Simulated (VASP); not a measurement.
# Density of states of MnO₂

Pyrolusite (MnO₂), tetragonal, space group P4₂/mnm (No. 136), with a = 4.381 Å and c = 2.904 Å. A PBEsol+U-D3(BJ) calculation with U = 5 eV on Mn d in VASP (7 × 7 × 10 k-points). The cell was relaxed with PBEsol+U-D3(BJ). Zero is the top of the valence band.

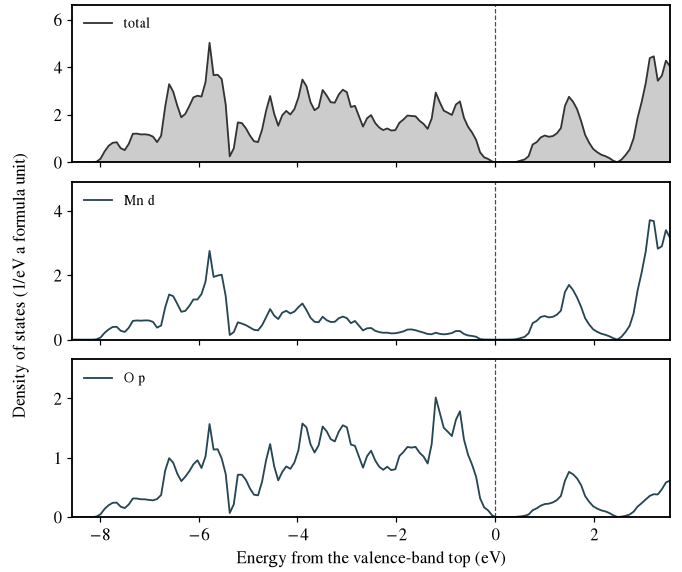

A gap of 0.25 eV parts the filled from the empty states on this mesh. From about −8.1 eV up to zero the filled states follow one another without a break and hold 15 electrons a formula unit; taken together they are a mix of O p (45 %) and Mn d (30 %). The run's other 10 electrons a formula unit lie deeper. In the first eV above the gap the states are mostly Mn d (about 65 %), then O p (20 %). Gaps from PBEsol+U hang on the choice of U and are often still too small. The moments, up to 3.0 μB an atom, cancel, and both spins have the same total. The cell that ran holds 6 atoms. The curves by orbital and the shares of the total count only what lies inside spheres round the atoms; the rest lies between them. MnO₂ is reported in other crystal structures too.

The run (VASP, SCF and DOS, PBEsol+U+D3(BJ), spin-polarised, MnO2, 6 atoms, k-mesh 7×7×10, cutoff 520 eV) took 18 s on 8 MPI ranks of Intel Xeon 6975P-C (Granite Rapids), shared host.
